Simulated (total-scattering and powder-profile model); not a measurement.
# PbO₂: how vibrations blur the distances

PbO₂, orthorhombic, space group Pnma (No. 62), with a = 8.285 Å, b = 3.550 Å and c = 5.745 Å (computed by DFT). G(r) was computed for X-rays from the same positions with three strengths of thermal motion, and cut at Q = 27 Å⁻¹.

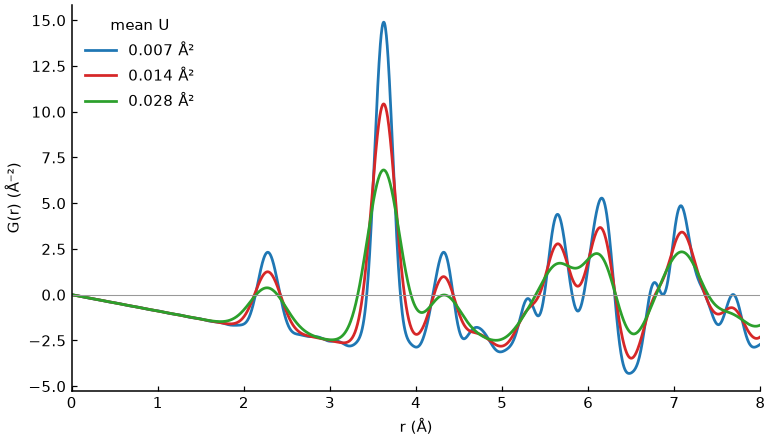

The highest peak shown, at 3.62 Å, sinks from 14.9 to 6.8 Å⁻² as the mean square displacement of the atoms (along one direction) goes from 0.007 to 0.028 Å². A pair's distance spreads by the displacements of both atoms, so its peak has the variance Uᵢ + Uⱼ; the number of pairs, and with it the area, stays. The model lets near neighbours move partly together, which keeps the first peaks sharper than the far ones. The structure is taken as given: this run doesn't tell whether it is the form that the compound takes at room conditions.
